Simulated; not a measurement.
# Molecular dynamics, with input and output: CH6InNO (part 1 of 3)

System: CH6InNO, SMILES C[O][InH][NH2].
Method: RKS r2SCAN-d4/def2-SVP.

The geometry comes from this level: PBE0-D4/def2-TZVP. Figures and captions count atoms from 1; the log counts them from 0 in places.

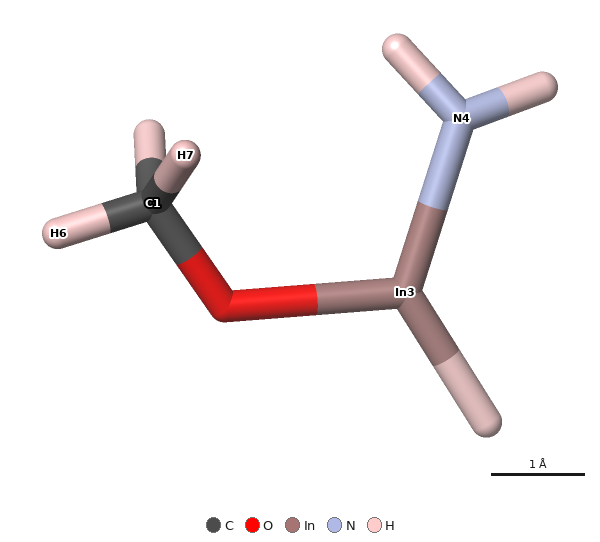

The structure as given in the input (stick view, seen at a tilt; atoms are numbered from 1 in the order of the input). Sticks mark near contacts. Bond lengths as drawn: C–H 1.10 Å, C–O 1.40 Å, H–In 1.69 Å, H–N 1.01 Å, In–N 2.01 Å and In–O 1.99 Å.

Key numbers

```csv
quantity,value
outcome,finished
mean temperature over the second half,163 K
trajectory,"50 steps, 25 fs"
ensemble,nvt_nose_hoover
temperature in the input,300 K
time step,0.5 fs
potential energy (last step),−9840.8767 eV
mean-field energy (last step),−9840.8353 eV
dispersion energy (last step),−0.0414 eV
SCF solution under orbital rotations (last step),stable
largest force (length of the vector) (last step),1.677 eV/Å
dipole moment (last step),2.45 D
hardware,"4 threads of AMD EPYC, 15 GiB of memory available, shared host"
wall time,31 s (CPU time 1.9 min)
peak memory,0.19 GiB
```

So short a trajectory is not equilibrated. The mean temperature stays far from the 300 K of the thermostat over the second half: the run isn't equilibrated.

Input
```yaml
crystal:
  periodic: [false, false, false]
  atoms:
    - {symbol: C, position_ang: [-1.274808, -0.241377, 1.083512]}
    - {symbol: O, position_ang: [0.079539, -0.230126, 1.431721]}
    - {symbol: In, position_ang: [1.499986, 0.081326, 0.073700]}
    - {symbol: N, position_ang: [0.669703, 0.455745, -1.716755]}
    - {symbol: H, position_ang: [-1.532555, -1.061385, 0.395795]}
    - {symbol: H, position_ang: [-1.875409, -0.380861, 1.990039]}
    - {symbol: H, position_ang: [-1.606117, 0.697095, 0.614547]}
    - {symbol: H, position_ang: [3.114490, 0.118573, 0.577040]}
    - {symbol: H, position_ang: [-0.283365, 0.172808, -1.884246]}
    - {symbol: H, position_ang: [1.208535, 0.388203, -2.565342]}
basis:
  gaussian: {orbitals: def2-SVP}
hamiltonian: {xc: {name: r2SCAN}, dispersion: d4}
md: {timestep: 0.5 fs, n_steps: 50, ensemble: nvt_nose_hoover, temperature: 300, initial_velocities: maxwell_boltzmann, seed: 710}
```

Launch command:
```bash
dft run in.yaml --threads 4 --pin off --events-out ev --progress --plain --max-ram 10444MiB
```

Output
```
Functional definition: r2SCAN
  name "r2SCAN"
  cite "Furness, Kaplan, Ning, Perdew & Sun, J. Phys. Chem. Lett. 11, 8208 (2020) doi:10.1021/acs.jpclett.0c02405"
  cite "Furness, Kaplan, Ning, Perdew & Sun, J. Phys. Chem. Lett. 11, 9248 (2020) doi:10.1021/acs.jpclett.0c03077"
  parent r2scan
  parameter k0 = 0.174
  parameter k1 = 0.065
  parameter a1 = 4.9479
  exchange = r2scan_x(k0 = k0, k1 = k1, a1 = a1)
  correlation = r2scan_c
1137 factors; their error is unknown
mean field evaluation 1: about -9827.2012 eV, gradient 8.0e1 eV
mean field evaluation 2: about -9762.9188 eV, gradient 1.7e2 eV
mean field evaluation 4: about -9840.5429 eV, gradient 1.5e1 eV
mean field evaluation 8: about -9840.9847 eV, gradient 2.9e-1 eV
mean field evaluation 16: about -9840.9521 eV, gradient 3.4e-4 eV
mean field -9840.95205664 eV, -361.6483176447 hartree, gradient 1.0e-5 eV, S^2 0.000000; 0 other end points of the search recorded, 0 dependent functions left out
the calculation of the forces begins
reference -9840.95207132 eV, -361.6483181840 hartree; 24, 24 occupied and 74, 74 virtual orbitals, 1137 factors
md step     0: t =     0.00 fs  T =   300.0 K  F+E_penalty+E_count = -9840.99392725 eV  E_kin = 0.310224 eV  conserved = -9840.68370326 eV  (29 SCF iters)
these checks for a lower state are left out or cut short: starts, cluster_reference, orbital_swaps, neighbouring_geometries, increment
1137 factors; their error is unknown
mean field -9840.94050409 eV, -361.6478930962 hartree, gradient 2.2e-5 eV, S^2 0.000000; 0 other end points of the search recorded, 0 dependent functions left out
the calculation of the forces begins
reference -9840.94051877 eV, -361.6478936356 hartree; 24, 24 occupied and 74, 74 virtual orbitals, 1137 factors
md step     1: t =     0.50 fs  T =   289.1 K  F+E_penalty+E_count = -9840.98243608 eV  E_kin = 0.298972 eV  conserved = -9840.68346450 eV  (30 SCF iters)
[... from here on the SCF iterations and repeated set-up lines of each step are left out, up to the last step ...]
md step     2: t =     1.00 fs  T =   263.9 K  F+E_penalty+E_count = -9840.95573282 eV  E_kin = 0.272844 eV  conserved = -9840.68288917 eV  (31 SCF iters)
md step     3: t =     1.50 fs  T =   232.5 K  F+E_penalty+E_count = -9840.92264086 eV  E_kin = 0.240383 eV  conserved = -9840.68226073 eV  (31 SCF iters)
md step     4: t =     2.00 fs  T =   204.0 K  F+E_penalty+E_count = -9840.89279369 eV  E_kin = 0.210922 eV  conserved = -9840.68187886 eV  (31 SCF iters)
md step     5: t =     2.50 fs  T =   184.0 K  F+E_penalty+E_count = -9840.87212810 eV  E_kin = 0.190286 eV  conserved = -9840.68185658 eV  (31 SCF iters)
md step     6: t =     3.00 fs  T =   173.2 K  F+E_penalty+E_count = -9840.86113456 eV  E_kin = 0.179093 eV  conserved = -9840.68206622 eV  (31 SCF iters)
md step     7: t =     3.50 fs  T =   168.7 K  F+E_penalty+E_count = -9840.85665490 eV  E_kin = 0.174407 eV  conserved = -9840.68228604 eV  (31 SCF iters)
md step     8: t =     4.00 fs  T =   167.1 K  F+E_penalty+E_count = -9840.85516256 eV  E_kin = 0.172835 eV  conserved = -9840.68238212 eV  (31 SCF iters)
md step     9: t =     4.50 fs  T =   166.9 K  F+E_penalty+E_count = -9840.85487988 eV  E_kin = 0.172593 eV  conserved = -9840.68236253 eV  (31 SCF iters)
md step    10: t =     5.00 fs  T =   167.9 K  F+E_penalty+E_count = -9840.85581615 eV  E_kin = 0.173602 eV  conserved = -9840.68231402 eV  (31 SCF iters)
md step    11: t =     5.50 fs  T =   170.6 K  F+E_penalty+E_count = -9840.85855333 eV  E_kin = 0.176364 eV  conserved = -9840.68231754 eV  (31 SCF iters)
md step    12: t =     6.00 fs  T =   174.8 K  F+E_penalty+E_count = -9840.86303213 eV  E_kin = 0.180793 eV  conserved = -9840.68240105 eV  (31 SCF iters)
md step    13: t =     6.50 fs  T =   179.6 K  F+E_penalty+E_count = -9840.86808451 eV  E_kin = 0.185749 eV  conserved = -9840.68253545 eV  (31 SCF iters)
md step    14: t =     7.00 fs  T =   183.1 K  F+E_penalty+E_count = -9840.87180577 eV  E_kin = 0.189385 eV  conserved = -9840.68266277 eV  (31 SCF iters)
md step    15: t =     7.50 fs  T =   183.7 K  F+E_penalty+E_count = -9840.87239679 eV  E_kin = 0.189955 eV  conserved = -9840.68273076 eV  (31 SCF iters)
md step    16: t =     8.00 fs  T =   180.4 K  F+E_penalty+E_count = -9840.86893298 eV  E_kin = 0.186547 eV  conserved = -9840.68272427 eV  (31 SCF iters)
md step    17: t =     8.50 fs  T =   173.4 K  F+E_penalty+E_count = -9840.86160258 eV  E_kin = 0.179325 eV  conserved = -9840.68266823 eV  (31 SCF iters)
md step    18: t =     9.00 fs  T =   163.7 K  F+E_penalty+E_count = -9840.85139083 eV  E_kin = 0.169245 eV  conserved = -9840.68259013 eV  (29 SCF iters)
md step    19: t =     9.50 fs  T =   152.5 K  F+E_penalty+E_count = -9840.83971729 eV  E_kin = 0.157733 eV  conserved = -9840.68248315 eV  (31 SCF iters)
md step    20: t =    10.00 fs  T =   141.9 K  F+E_penalty+E_count = -9840.82849768 eV  E_kin = 0.146722 eV  conserved = -9840.68232836 eV  (31 SCF iters)
md step    21: t =    10.50 fs  T =   134.1 K  F+E_penalty+E_count = -9840.82026758 eV  E_kin = 0.138703 eV  conserved = -9840.68217118 eV  (31 SCF iters)
md step    22: t =    11.00 fs  T =   131.4 K  F+E_penalty+E_count = -9840.81736435 eV  E_kin = 0.135890 eV  conserved = -9840.68213687 eV  (31 SCF iters)
md step    23: t =    11.50 fs  T =   133.9 K  F+E_penalty+E_count = -9840.82007429 eV  E_kin = 0.138482 eV  conserved = -9840.68231492 eV  (31 SCF iters)
md step    24: t =    12.00 fs  T =   138.8 K  F+E_penalty+E_count = -9840.82541330 eV  E_kin = 0.143569 eV  conserved = -9840.68263310 eV  (31 SCF iters)
md step    25: t =    12.50 fs  T =   141.4 K  F+E_penalty+E_count = -9840.82826632 eV  E_kin = 0.146235 eV  conserved = -9840.68289124 eV  (31 SCF iters)
md step    26: t =    13.00 fs  T =   137.7 K  F+E_penalty+E_count = -9840.82438930 eV  E_kin = 0.142403 eV  conserved = -9840.68292100 eV  (31 SCF iters)
md step    27: t =    13.50 fs  T =   127.0 K  F+E_penalty+E_count = -9840.81299372 eV  E_kin = 0.131307 eV  conserved = -9840.68269626 eV  (31 SCF iters)
md step    28: t =    14.00 fs  T =   112.2 K  F+E_penalty+E_count = -9840.79725310 eV  E_kin = 0.116017 eV  conserved = -9840.68231653 eV  (31 SCF iters)
md step    29: t =    14.50 fs  T =    98.7 K  F+E_penalty+E_count = -9840.78286542 eV  E_kin = 0.102085 eV  conserved = -9840.68192751 eV  (31 SCF iters)
md step    30: t =    15.00 fs  T =    92.2 K  F+E_penalty+E_count = -9840.77581161 eV  E_kin = 0.095366 eV  conserved = -9840.68165575 eV  (32 SCF iters)
md step    31: t =    15.50 fs  T =    96.7 K  F+E_penalty+E_count = -9840.78032755 eV  E_kin = 0.100021 eV  conserved = -9840.68158248 eV  (31 SCF iters)
md step    32: t =    16.00 fs  T =   113.3 K  F+E_penalty+E_count = -9840.79756253 eV  E_kin = 0.117175 eV  conserved = -9840.68174120 eV  (31 SCF iters)
md step    33: t =    16.50 fs  T =   139.6 K  F+E_penalty+E_count = -9840.82502645 eV  E_kin = 0.144360 eV  conserved = -9840.68211709 eV  (31 SCF iters)
md step    34: t =    17.00 fs  T =   170.0 K  F+E_penalty+E_count = -9840.85685017 eV  E_kin = 0.175782 eV  conserved = -9840.68264197 eV  (31 SCF iters)
md step    35: t =    17.50 fs  T =   196.8 K  F+E_penalty+E_count = -9840.88493638 eV  E_kin = 0.203475 eV  conserved = -9840.68318589 eV  (31 SCF iters)
md step    36: t =    18.00 fs  T =   212.2 K  F+E_penalty+E_count = -9840.90108349 eV  E_kin = 0.219416 eV  conserved = -9840.68356312 eV  (31 SCF iters)
md step    37: t =    18.50 fs  T =   211.2 K  F+E_penalty+E_count = -9840.89990234 eV  E_kin = 0.218397 eV  conserved = -9840.68358164 eV  (30 SCF iters)
md step    38: t =    19.00 fs  T =   194.2 K  F+E_penalty+E_count = -9840.88169979 eV  E_kin = 0.200805 eV  conserved = -9840.68314680 eV  (31 SCF iters)
md step    39: t =    19.50 fs  T =   168.0 K  F+E_penalty+E_count = -9840.85372628 eV  E_kin = 0.173759 eV  conserved = -9840.68238019 eV  (31 SCF iters)
md step    40: t =    20.00 fs  T =   144.1 K  F+E_penalty+E_count = -9840.82810850 eV  E_kin = 0.149030 eV  conserved = -9840.68163426 eV  (31 SCF iters)
md step    41: t =    20.50 fs  T =   133.3 K  F+E_penalty+E_count = -9840.81642585 eV  E_kin = 0.137804 eV  conserved = -9840.68130804 eV  (31 SCF iters)
md step    42: t =    21.00 fs  T =   140.2 K  F+E_penalty+E_count = -9840.82374369 eV  E_kin = 0.145001 eV  conserved = -9840.68156177 eV  (31 SCF iters)
md step    43: t =    21.50 fs  T =   161.5 K  F+E_penalty+E_count = -9840.84622344 eV  E_kin = 0.166992 eV  conserved = -9840.68220046 eV  (30 SCF iters)
md step    44: t =    22.00 fs  T =   187.9 K  F+E_penalty+E_count = -9840.87397370 eV  E_kin = 0.194276 eV  conserved = -9840.68284595 eV  (31 SCF iters)
md step    45: t =    22.50 fs  T =   209.7 K  F+E_penalty+E_count = -9840.89670460 eV  E_kin = 0.216851 eV  conserved = -9840.68320939 eV  (30 SCF iters)
md step    46: t =    23.00 fs  T =   221.1 K  F+E_penalty+E_count = -9840.90823221 eV  E_kin = 0.228597 eV  conserved = -9840.68321866 eV  (31 SCF iters)
md step    47: t =    23.50 fs  T =   221.1 K  F+E_penalty+E_count = -9840.90781480 eV  E_kin = 0.228668 eV  conserved = -9840.68296836 eV  (31 SCF iters)
md step    48: t =    24.00 fs  T =   213.1 K  F+E_penalty+E_count = -9840.89888563 eV  E_kin = 0.220334 eV  conserved = -9840.68260942 eV  (31 SCF iters)
md step    49: t =    24.50 fs  T =   201.9 K  F+E_penalty+E_count = -9840.88677643 eV  E_kin = 0.208792 eV  conserved = -9840.68227211 eV  (31 SCF iters)
these checks for a lower state are left out or cut short: starts, cluster_reference, orbital_swaps, neighbouring_geometries, increment
1137 factors; their error is unknown
mean field -9840.83527003 eV, -361.6440258160 hartree, gradient 8.2e-6 eV, S^2 0.000000; 0 other end points of the search recorded, 0 dependent functions left out
the calculation of the forces begins
reference -9840.83528471 eV, -361.6440263555 hartree; 24, 24 occupied and 74, 74 virtual orbitals, 1137 factors
1137 factors; their error is unknown
mean field evaluation 416: about -9839.3704 eV, gradient 2.4e1 eV
mean field -9840.83527003 eV, -361.6440258160 hartree, gradient 9.2e-6 eV, S^2 0.000000; 1 other end points of the search recorded, 0 dependent functions left out
the calculation of the forces begins
reference -9840.83528471 eV, -361.6440263555 hartree; 24, 24 occupied and 74, 74 virtual orbitals, 1137 factors
md step    50: t =    25.00 fs  T =   192.5 K  F+E_penalty+E_count = -9840.87663657 eV  E_kin = 0.199104 eV  conserved = -9840.68204173 eV  (29 SCF iters)
```

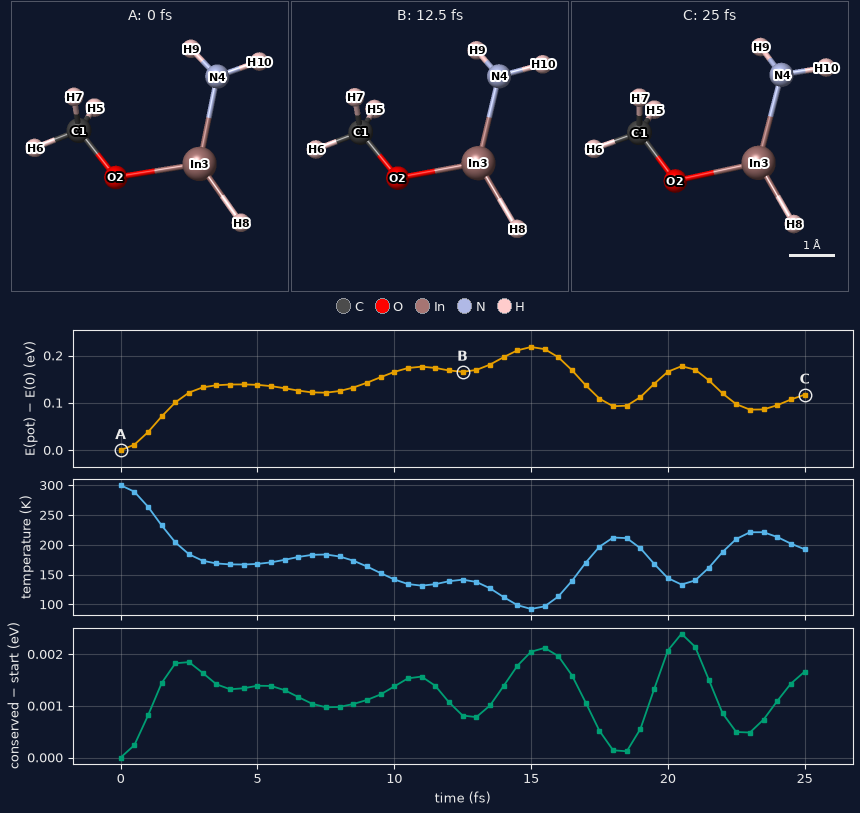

Frames of the molecular dynamics (ball-and-stick, seen at a tilt) above the curves, on which the letters mark them. The trajectory kept here has 51 frames over 25 fs. The temperature starts at 300 K, ranges from 92 to 300 K and averages 163 K over the second half. The potential energy ends 0.117 eV above its first value. The conserved quantity stays within 0.0024 eV. After an unweighted best fit of the last frame on the first, the root-mean-square displacement is 0.11 Å, and H9 has moved furthest (0.18 Å).

```
Total energy: -9840.87665125 eV, -361.6455465475 hartree
Atom 0 at    -1.225382    -0.235663     1.118731 Å, force    -0.103312    -0.824830    -0.869001 eV/Å
Atom 1 at     0.121893    -0.252118     1.501990 Å, force    -0.308379    -0.060658    -0.050778 eV/Å
Atom 2 at     1.475667     0.079463     0.070724 Å, force     0.107623     0.065953    -0.384435 eV/Å
Atom 3 at     0.749434     0.504515    -1.801195 Å, force    -1.416336    -0.828413    -0.060221 eV/Å
Atom 4 at    -1.510248    -1.128357     0.433238 Å, force     0.238376     0.961135     0.755526 eV/Å
Atom 5 at    -1.852978    -0.323408     2.021668 Å, force    -0.179000     0.136816    -0.041771 eV/Å
Atom 6 at    -1.487948     0.692922     0.550885 Å, force    -0.214908    -0.252703     0.272773 eV/Å
Atom 7 at     3.020591     0.165245     0.704905 Å, force     0.474514     0.039279     0.086962 eV/Å
Atom 8 at    -0.160447     0.015723    -2.054905 Å, force     1.439852     0.777606     0.364473 eV/Å
Atom 9 at     1.417560     0.327833    -2.550546 Å, force    -0.038431    -0.014184    -0.073528 eV/Å
Dipole moment:     0.074680    -0.133947    -0.486141 e Å
```

Trajectory as extended XYZ (Å, eV, eV/Å), 45 of the 51 frames kept, from step=0 to step=50
```
10
Properties=species:S:1:pos:R:3:forces:R:3 step=0 time_fs=0.0 energy=-9840.99393 temperature=300.0
C    -1.2748   -0.2414    1.0835    0.3656   0.0054   0.0955
O     0.0795   -0.2301    1.4317   -0.1589  -0.0561   0.3098
In    1.5000    0.0813    0.0737    0.4001  -0.0202  -0.0040
N     0.6697    0.4557   -1.7168    0.0298   0.1832   0.1288
H    -1.5326   -1.0614    0.3958   -0.1429  -0.2412  -0.2133
H    -1.8754   -0.3809    1.9900   -0.2228  -0.0412   0.2455
H    -1.6061    0.6971    0.6145   -0.1617   0.2748  -0.1534
H     3.1145    0.1186    0.5770    0.0720   0.0133   0.0318
H    -0.2834    0.1728   -1.8842   -0.3673  -0.1006  -0.0948
H     1.2085    0.3882   -2.5653    0.1862  -0.0175  -0.3460
10
Properties=species:S:1:pos:R:3:forces:R:3 step=1 time_fs=0.5 energy=-9840.98244 temperature=289.1
C    -1.2717   -0.2399    1.0848    0.2726  -0.2837  -0.2653
O     0.0827   -0.2299    1.4299   -0.2240  -0.0651   0.3530
In    1.4989    0.0812    0.0740    0.3092  -0.0063  -0.1153
N     0.6713    0.4565   -1.7172    0.6397   0.3415   0.1517
H    -1.5343   -1.0731    0.3888   -0.0356   0.1249   0.0853
H    -1.8664   -0.3849    1.9936   -0.2654  -0.0059   0.2359
H    -1.6014    0.6997    0.6077   -0.1516   0.1569  -0.0664
H     3.0977    0.1180    0.5784    0.2636   0.0177   0.0900
H    -0.2681    0.1711   -1.8832   -0.9608  -0.2728  -0.1990
H     1.2130    0.3857   -2.5657    0.1524  -0.0069  -0.2699
10
Properties=species:S:1:pos:R:3:forces:R:3 step=2 time_fs=1.0 energy=-9840.95573 temperature=263.9
C    -1.2684   -0.2385    1.0860    0.1707  -0.5220  -0.5708
O     0.0858   -0.2297    1.4280   -0.2934  -0.0745   0.3962
In    1.4978    0.0811    0.0742    0.2179   0.0068  -0.2290
N     0.6729    0.4572   -1.7177    1.1789   0.4806   0.1351
H    -1.5361   -1.0844    0.3821    0.0609   0.4490   0.3477
H    -1.8580   -0.3890    1.9976   -0.2907   0.0321   0.2014
H    -1.5971    0.7028    0.6008   -0.1361   0.0275   0.0277
H     3.0816    0.1174    0.5800    0.4566   0.0221   0.1500
H    -0.2552    0.1686   -1.8826   -1.4642  -0.4266  -0.2899
H     1.2178    0.3831   -2.5667    0.0994   0.0051  -0.1684
```
